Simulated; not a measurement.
# Formation energy and levels of the substitutional impurity Ge_Sn in SnO2 (P4_2/mnm)

Charge states of Ge_Sn in SnO2 (P4_2/mnm), set against the band edges. Model: a cell of 72 host atoms with 1 Sn taken out and 1 Ge put in.

Program: an electronic-structure code. Level of theory: place-levels on r2SCAN runs: charge-transition levels and formation energies with image-charge correction and potential alignment at the atomic sites; PAW set soft_1. Results are calculated unless marked as measured.

**What experiment says.**

For SnO2, rutile (undoped SnO2, value from earlier experiment), “Tunable Transparent Conductors Based on SnO2: Theoretical and Experimental Studies of Codoping” (2024, pmc:11656248) quotes earlier work: band gap (band gap of undoped SnO2, quoted experimental value) about 3.6 eV [Literature value quoted in passing in the theory part as a benchmark; sample form …].

## Step 1: Starting point

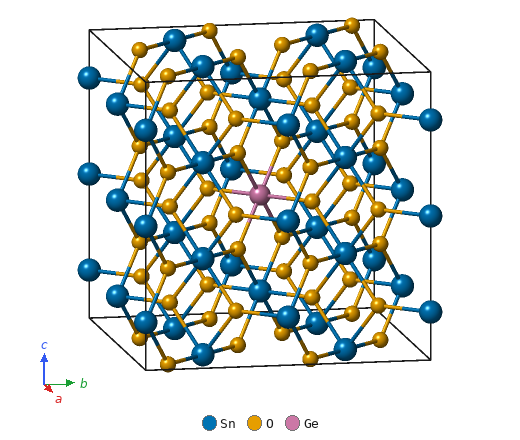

The starting structure, seen slightly off an axis (tin blue, oxygen orange, germanium pink). Some periodic images of atoms are drawn too.

The cell holds 72 atoms: 23 Sn, 48 O and 1 Ge. Its edges and angles: a = 9.516 Å, b = 9.516 Å, c = 9.602 Å, α = 90.0°, β = 90.0°, γ = 90.0°. It derives from SnO2 (space group P4_2/mnm). Nearest the centre at fractional (0.500, 0.500, 0.667): Ge68 at 0.00 Å, O71 at 2.06 Å, O18 at 2.06 Å, O28 at 2.07 Å, O45 at 2.07 Å, O34 at 2.07 Å, O51 at 2.07 Å, Sn62 at 3.20 Å.

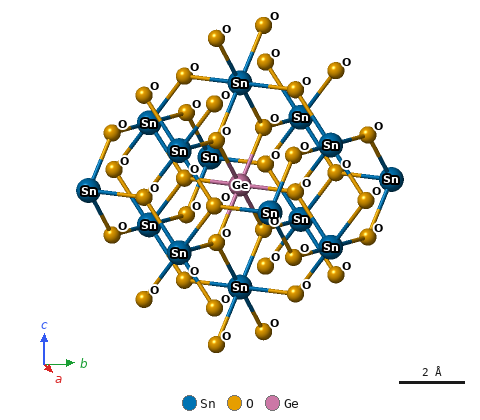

The atoms within 5 Å of the centre.

Coordinates:

```xyz
72
Lattice="9.5155 0.0000 0.0000 0.0000 9.5155 0.0000 0.0000 0.0000 9.6020" Properties=species:S:1:pos:R:3 pbc="T T T"
Sn    2.3789    2.3789    1.6003
Sn    0.0000    0.0000    0.0000
O     0.9233    3.8345    1.6003
O     3.8345    0.9233    1.6003
O     1.4556    1.4556    0.0000
O     3.3022    3.3022    0.0000
Sn    2.3789    2.3789    4.8010
Sn    0.0000    0.0000    3.2007
O     0.9233    3.8345    4.8010
O     3.8345    0.9233    4.8010
O     1.4556    1.4556    3.2007
O     3.3022    3.3022    3.2007
Sn    2.3789    2.3789    8.0017
Sn    0.0000    0.0000    6.4014
O     0.9233    3.8345    8.0017
O     3.8345    0.9233    8.0017
O     1.4556    1.4556    6.4014
O     3.3022    3.3022    6.4014
Sn    2.3789    7.1366    1.6003
Sn    0.0000    4.7578    0.0000
O     0.9233    8.5922    1.6003
O     3.8345    5.6810    1.6003
O     1.4556    6.2134    0.0000
O     3.3022    8.0599    0.0000
Sn    2.3789    7.1366    4.8010
Sn    0.0000    4.7578    3.2007
O     0.9233    8.5922    4.8010
O     3.8345    5.6810    4.8010
O     1.4556    6.2134    3.2007
O     3.3022    8.0599    3.2007
Sn    2.3789    7.1366    8.0017
Sn    0.0000    4.7578    6.4014
O     0.9233    8.5922    8.0017
O     3.8345    5.6810    8.0017
O     1.4556    6.2134    6.4014
O     3.3022    8.0599    6.4014
Sn    7.1366    2.3789    1.6003
Sn    4.7578    0.0000    0.0000
O     5.6810    3.8345    1.6003
O     8.5922    0.9233    1.6003
O     6.2134    1.4556    0.0000
O     8.0599    3.3022    0.0000
Sn    7.1366    2.3789    4.8010
Sn    4.7578    0.0000    3.2007
O     5.6810    3.8345    4.8010
O     8.5922    0.9233    4.8010
O     6.2134    1.4556    3.2007
O     8.0599    3.3022    3.2007
Sn    7.1366    2.3789    8.0017
Sn    4.7578    0.0000    6.4014
O     5.6810    3.8345    8.0017
O     8.5922    0.9233    8.0017
O     6.2134    1.4556    6.4014
O     8.0599    3.3022    6.4014
Sn    7.1366    7.1366    1.6003
Sn    4.7578    4.7578    0.0000
O     5.6810    8.5922    1.6003
O     8.5922    5.6810    1.6003
O     6.2134    6.2134    0.0000
O     8.0599    8.0599    0.0000
Sn    7.1366    7.1366    4.8010
Sn    4.7578    4.7578    3.2007
O     5.6810    8.5922    4.8010
O     8.5922    5.6810    4.8010
O     6.2134    6.2134    3.2007
O     8.0599    8.0599    3.2007
Sn    7.1366    7.1366    8.0017
Ge    4.7578    4.7578    6.4014
O     5.6810    8.5922    8.0017
O     8.5922    5.6810    8.0017
O     6.2134    6.2134    6.4014
O     8.0599    8.0599    6.4014
```

Known beforehand: the electronic dielectric constant, (4.60, 4.60, 4.91), and the static one, (13.48, 13.48, 10.42), from a response run on this crystal (DFPT, PBEsol) at that run's own cell.

The cell's shortest repeat is 9.5 Å.

## Step 2: What was run first

A transition level is the Fermi level at which two charge states cost the same, so each charge needs its own total energy, at its own relaxed structure.

Random displacements of about 0.05 Å break the site symmetry at the start, so that the relaxation can reach a distorted minimum if there is one. Forces are taken at one point at (¼, ¼, ¼). The cell holds 1 electron more than the neutral one, with a uniform background that keeps it neutral on the whole. The electron count is odd, so at least one spin is unpaired; this run locks the moment at 1 μB.

The sampling was tested on the host first: at the k-points planned (1x1x1 shifted 0.25 0.25 0.25) its energy lies 0.000 eV an atom from the dense-mesh value, under the bound of 0.02 eV set for this test; that bounds the host's error, not the defect's.

One state's input; the others differ in charge, spin, start and seed, and in occupations where the table says so.

Contents of qm1_M1.relax/input.yaml:

```yaml
crystal:
  lattice:
    - [4.75775154, 0.0, 0.0]
    - [0.0, 4.75775154, 0.0]
    - [0.0, 0.0, 3.20068146]
  atoms:
    - { symbol: Sn, position: [0.5, 0.5, 0.5] }
    - { symbol: Sn, position: [0.0, 0.0, 0.0] }
    - { symbol: O, position: [0.19405723, 0.80594277, 0.5] }
    - { symbol: O, position: [0.80594277, 0.19405723, 0.5] }
    - { symbol: O, position: [0.30594277, 0.30594277, 0.0] }
    - { symbol: O, position: [0.69405723, 0.69405723, 0.0] }
  supercell: [2, 2, 3]
  defects: [{ substitution: { at: 67, symbol: Ge } }]
total_charge: -1
basis:
  ecutwfc: 500
  xc_grid: 2
hamiltonian:
  xc: r2scan
  pseudopotentials: { kind: paw, paw: { folder: soft_1 } }
kpoints:
  mp_grid: { grid: [1, 1, 1], shift: [0.25, 0.25, 0.25] }
magnetization:
  spin_polarized: true
  initial_magnetization: 1
  spin_locking: { lock_magnetization: hard }
scf:
  occupations: { method: fixed }
  max_iter: 60
output:
  forces: true
  charged_corrections: { epsilon: [4.6, 4.6, 4.91], static_epsilon: [13.48, 13.48, 10.42] }
relax:
  f_tol: 0.02
  max_steps: 80
  random_displacement: { amplitude: 0.05, seed: 9049 }
checkpoint:
  write: "../qm1_M1.relax.run"
  compress: false
  write_wavefunctions: true
  write_every: 100000
```

Run with:

```
$ dft run input.yaml --threads 4 --pin off --max-ram 15073MiB --backend cpu --events-out ev --progress --plain --runs-dir out
```

Defect states can disperse in a cell of this size, so the energy is taken again at a 2×2×2 shifted mesh, on the relaxed structure.

The run of this state that the levels use, under r2SCAN:

Contents of qm1_M1.point/input.yaml:

```yaml
crystal:
  checkpoint: "../qm1_M1.relax.run"
  host: checkpoint
total_charge: -1
basis:
  ecutwfc: 500
  xc_grid: 2
hamiltonian:
  xc: r2scan
  pseudopotentials: { kind: paw, paw: { folder: soft_1 } }
kpoints:
  mp_grid: { grid: [2, 2, 2], shift: [0.5, 0.5, 0.5] }
magnetization:
  spin_polarized: true
  initial_magnetization: 1
  spin_locking: { lock_magnetization: hard }
scf:
  occupations: { method: fermi_dirac, width: 0.01 }
  max_iter: 60
output:
  forces: true
  eigenvalues: true
  charged_corrections:
    epsilon: [4.6, 4.6, 4.91]
    static_epsilon: [13.48, 13.48, 10.42]
    defect_position: [0.5, 0.5, 0.666667]
  eigenstates: { localisation: true }
  populations: true
  efg: {}
  band_densities: [{ bands: [v1, v1] }, { bands: [c1, c1] }]
  write_density: true
  write_potential: true
  volumetric_format: npy
  elf: true
checkpoint:
  read: "../qm1_M1.relax.run"
  write: "../qm1_M1.point.run"
  compress: false
  write_wavefunctions: false
  write_every: 100000
```

Relaxations under r2SCAN at one point at (¼, ¼, ¼); times on 4 threads of Arm Neoverse V1, shared host:

```tsv
charge	moment (μB)	occupations	outcome	steps	largest displacement against the far atoms (Å)	time
−1	1	fixed	converged	5	0.13	6.1 min
0	0	fixed	converged	6	0.13	3.2 min
+1	1	fixed	converged	5	0.14	6.1 min
```

Single points under r2SCAN at a 2×2×2 shifted mesh; times on 4 threads of Arm Neoverse V1, shared host:

```tsv
charge	moment (μB)	occupations	outcome	time
−1	1	fermi-dirac	converged	7.7 min
0	0	fermi-dirac	converged	2.9 min
+1	1	fermi-dirac	converged	7 min
```

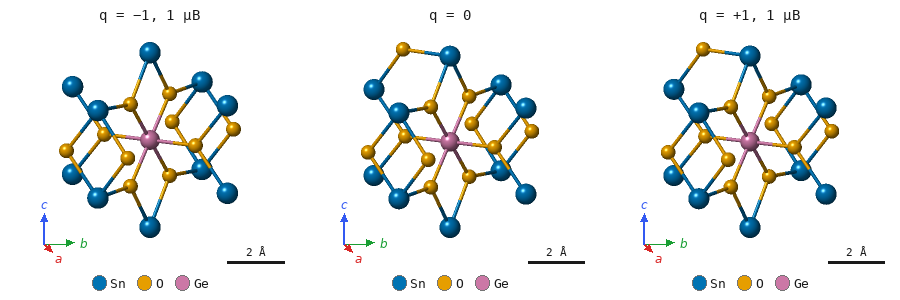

The structures near the centre after relaxation with r2SCAN, by charge.

Distances (Å) from Ge68 to the nearest atoms after relaxation with r2SCAN:

```tsv
charge	moment (μB)	1.	2.	3.	4.	5.	6.
−1	1	O 1.94	O 1.94	O 1.94	O 1.94	O 1.95	O 1.95
0	0	O 1.94	O 1.94	O 1.94	O 1.94	O 1.95	O 1.95
+1	1	O 1.93	O 1.93	O 1.93	O 1.93	O 1.94	O 1.94
```

## Step 3: Placing the levels, r2SCAN

A charged cell interacts with its images and the background, and its potential has another zero than the host's. place-levels removes the first by a point-charge model, screened by the static dielectric constant since the ions have relaxed around the charge, and the second by comparing potentials at atoms far from the defect.

The host is a run of the defect-free crystal in the same cutoffs, grids and k-points, so that basis and sampling errors cancel in part in the differences. The host is run in a cell of 6 atoms on a matching mesh. Its band edges are searched through the zone by a band path, so the gap is smaller than, or equal to, that on the mesh. Chemical potentials are energies per atom of Sn (alpha-Sn (diamond)) and Ge (diamond), run with the same functional and cutoff.

Contents of levels.point.yaml:

```yaml
host:
  run: host.point.run
states: [qm1_M1.point.run, q0.point.run, qp1_M1.point.run]
geometry_from:
  qm1_M1.point.run: qm1_M1.relax.run
  q0.point.run: q0.relax.run
  qp1_M1.point.run: qp1_M1.relax.run
  host.point.run: host.relax.run
chemical_potentials:
  Sn:
    energy: -6038.703821
    dataset: <sha256 of the dataset>
  Ge:
    energy: -4302.915218
    dataset: "<sha256 of the dataset>"
epsilon: [4.6, 4.6, 4.91]
static_epsilon: [13.48, 13.48, 10.42]
vertical:
  - { from: qm1_M1.point.run, to: qm1_M1.point_neutral.run }
  - { from: qp1_M1.point.run, to: qp1_M1.point_neutral.run }
```

Run with:

```
$ dft place-levels levels.point.yaml -- --threads 4 --pin off --max-ram 15073MiB
```

Numbers of over 12 decimals in the logs are rounded to 6 here.

The program printed:

```text
[... repeated set-up lines and file paths are left out, and long positions are rounded to six places ...]
(+1/0) 0.003 eV beneath the valence edge (-0.195 eV without the band-filling correction), in the valence band
(0/-1) 1.809 eV above the valence edge (+2.854 eV without the band-filling correction), in the conduction band
formation energy of charge +1: +0.717 eV with the Fermi level at the valence edge
formation energy of charge 0: +0.714 eV with the Fermi level at the valence edge
formation energy of charge -1: +2.524 eV with the Fermi level at the valence edge
vertical -1 to 0: no energy, since no alignment is typed
  the change from vertical[0].from (qm1_M1.point.run) to vertical[0].to (qm1_M1.point_neutral.run): by its potential at epsilon [4.6, 4.6, 4.91] it is spread over the cell along a vector, with an rms radius of about 7.7 Å (4.3 4.3 4.6 Å across the planes of [...]
vertical +1 to 0: no energy, since no alignment is typed
  the change from vertical[1].from (qp1_M1.point.run) to vertical[1].to (qp1_M1.point_neutral.run): by its potential at epsilon [4.6, 4.6, 4.91] it stands at 0.500 0.500 0.667, with an rms radius of about 4.8 Å (2.9 2.9 2.5 Å across the planes of the cell's [...]
  edges by r2scan, gap 1.795 eV; the host is sampled to repeats of 26.91 Å
  the defect's cells are sampled to repeats of 26.91 Å, like sampling
  charge +1: -170503.0521 eV with its correction of -0.051 eV, at epsilon [13.48, 13.48, 10.42], aligned at sites: -0.2230 eV, mean over 37 atomic sites at or beyond 4.76 Å from the defect at [0.5000, 0.5000, 0.6667], with +0.000000 for the charge's moments [...]
  charge 0: +0.000 eV for its dipole among its images, +0.000 omitted
  charge -1: -170482.5262 eV with its correction of +0.228 eV, at epsilon [13.48, 13.48, 10.42], aligned at sites: -0.0561 eV, mean over 37 atomic sites at or beyond 4.76 Å from the defect at [0.5000, 0.5000, 0.6667], with +0.000000 for the charge's moments [...]
  of states[2] (qp1_M1.point.run): it parts from the run at its places by a charge that spreads by about 2.9 Å along one vector (1.6 Å or more is wide), by its potential at epsilon [4.6, 4.6, 4.91], taken for that of held ions (one typed too small widens it), [...]
  of states[0] (qm1_M1.point.run): it parts from the run at its places by a charge that spreads by about 4.6 Å along one vector (1.7 Å or more is wide), by its potential at epsilon [4.6, 4.6, 4.91], taken for that of held ions (one typed too small widens it), [...]
  of vertical[0].from (qm1_M1.point.run): stability_check_not_made; [...]
  of vertical[1].from (qp1_M1.point.run): stability_check_not_made; [...]
```

Wall time 0.38 s (4 threads of Arm Neoverse V1, shared host).

Levels between the charges placed, in eV above the valence top:

```tsv
	gap (eV)	(+1/0)	(0/−1)
r2SCAN	1.80	0.00	1.81
```

Corrections by state:

```tsv
charge	moment (μB)	image terms and alignment (eV)	band filling (eV)	ε used	over the lowest of its charge, as the program ranks them, band filling apart (eV)
+1	1.0	-0.051	-0.193	principal values (10.42, 13.48, 13.48)	0.000
0	0.0	0.000	-	-	0.000
−1	1.0	0.228	-1.045	principal values (10.42, 13.48, 13.48)	0.000
```

The charged structures listed were also run neutral, and place-levels reads from each pair, by the potential or the spins, how wide the charge is by which they differ; that can be the carrier of either run.

```tsv
charge	rms radius (Å)	spread where it is widest against the cell (Å)	wide from (Å)	reading
+1	4.8	2.86	1.65	wide
−1	7.7	4.64	1.66	wide
```

The neutral runs of these pairs need not share the spin of the lowest neutral state, and very wide values only mean spread over the cell.

From the program's caveats on the states, each cut to its opening words:

- charge +1 (1 μB): it parts from the run at its places by a charge that spreads by about 2.9 Å along one vector (1.6 Å or more is wide), by its potential at epsilon [4.6, 4.6, [...]
- charge +1 (1 μB): a band-filling correction moves a carrier to the host's band edge, which changes its energy by -0.193 eV
- charge +1 (1 μB), −1 (1 μB): flagged: stability check not made
- charge −1 (1 μB): it parts from the run at its places by a charge that spreads by about 4.6 Å along one vector (1.7 Å or more is wide), by its potential at epsilon [4.6, 4.6, [...]
- charge −1 (1 μB): a band-filling correction moves a carrier to the host's band edge, which changes its energy by -1.045 eV
- charge −1 (1 μB): its alignment with the host at atomic sites is doubtful: the mean over the far sites moves by -0.0535 eV from their farther parts to their nearer, more than [...]

Formation energies (eV), elemental references (Δμ(Sn) = 0.00 eV, Δμ(Ge) = 0.00 eV):

```tsv
charge	Fermi level at the valence top	at the conduction bottom
+1	0.72	2.51
0	0.71	0.71
−1	2.52	0.73
```

Charge transition levels, in eV, zero at the valence-band top of the host:

```tsv
	conduction bottom	valence top
Ge_Sn	1.80	0.00
```

```tsv
	level	energy (eV)
Ge_Sn	(+1/0)	0.00
Ge_Sn	(0/−1)	1.81
```

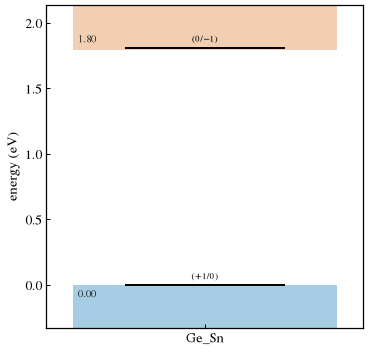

Charge transition levels. Shaded: valence and conduction bands.

## Step 4: Effect of the sampling

The relaxations' own energies give the levels at their sampling, for comparison.

Contents of levels.relax_mesh.yaml:

```yaml
host:
  run: host.relax.run
states: [qm1_M1.relax.run, q0.relax.run, qp1_M1.relax.run]
chemical_potentials:
  Sn:
    energy: -6038.703821
    dataset: <sha256 of the dataset>
  Ge:
    energy: -4302.915218
    dataset: "<sha256 of the dataset>"
```

Run with:

```
$ dft place-levels levels.relax_mesh.yaml -- --threads 4 --pin off --max-ram 15073MiB
```

The program printed:

```text
[...]
formation energy of charge +1: +0.717 eV with the Fermi level at the valence edge
formation energy of charge 0: +0.713 eV with the Fermi level at the valence edge
formation energy of charge -1: +2.524 eV with the Fermi level at the valence edge
  edges by r2scan, gap 1.795 eV; the host is sampled to repeats of 13.46 Å
[... the lines on each state left out ...]
```

Wall time 0.13 s (4 threads).

Levels between neighbouring charges, in eV above the valence top:

```tsv
	gap (eV)	(+1/0)	(0/−1)
one point at (¼, ¼, ¼)	1.80	0.00	1.81
a 2×2×2 shifted mesh	1.80	0.00	1.81
```

Going from one point at (¼, ¼, ¼) to a 2×2×2 shifted mesh moves formation energies against the elements by up to 0.00 eV; band-filling terms, which differ between samplings, are in these energies.

## Step 5: Results

```
gap of the host                                                             : 1.80 eV (r2SCAN)
level (plus 1/0)                                                            : 0.00 eV below the valence top (-0.20 eV above the valence top without the band-filling term)
level (0/minus 1)                                                           : 1.81 eV above the valence top, past the conduction bottom (2.85 eV above the valence top without the band-filling term)
lowest of the charges placed, just above the valence top (0.02 eV)          : 0
lowest of the charges placed, just below the conduction bottom (0.02 eV)    : 0
lowest formation energy at mid-gap of the charges run, elemental references : 0.71 eV
```

**Reading.** Of the charges placed (−1, 0 and +1), 0 is the lowest from 0.02 eV above the valence top to 0.02 eV below the conduction bottom, a gap of 1.80 eV. States placed: +1 at 1 μB; 0 at 0 μB; −1 at 1 μB. Other spin states or structures, where not listed, weren't placed. The program finds carriers beyond a band edge of the host and adds a band-filling term at charge −1 (-1.04 eV) and +1 (-0.19 eV); steps to such a charge show no bound level, and a defect level inside a band would be read the same way. Ge is taken at its element; compounds, which aren't counted here, bound the chemical potentials and would shift these formation energies. Going from one point at (¼, ¼, ¼) to a 2×2×2 shifted mesh moves formation energies against the elements by up to 0.00 eV; band-filling terms, which differ between samplings, are in these energies. The program doubts the alignment of potentials for at least one state, a sign that the cell is small. Limits: r2SCAN makes the gap too small and tends to spread out bound carriers; where a gas molecule sets a chemical potential or the host's formation energy, its binding is uncorrected; spin–orbit coupling, which can matter with heavy atoms, is left out.

Calculation against experiment:

| quantity | measured | r2SCAN |
| --- | --- | --- |
| band gap (least gap of the host) (eV) | 3.6 | 1.80 (-1.80 eV) |

Measured values from pmc:11656248 (2024).

How well it matches: The band gap is off by -1.80 eV. Local and semilocal functionals usually give gaps below the measured ones. Spin-orbit coupling, left out here, can change the gap with such heavy elements. Zero-point and thermal motion shift the measured gap.

[Logs are printed without paths, hosts, clocks, repeated set-up lines and the standing remarks that a program may print on its own settings, such as how far it seeks lower states.]

[Hosts, paths, dates, database ids (printed as entryN), source tags and the programs' standing remarks are cut or masked in the printed files.]

[Where a table of states has a column of steps, it counts the stored structures, which are thinned; the runs took as many ionic steps or more.]

[A defect's name tells the site on which it was built; relaxed atoms can leave that site.]

[For some hosts the program warned that the k-mesh of the response run may be too coarse for force constants and the static dielectric constant; such warnings are not shown here.]
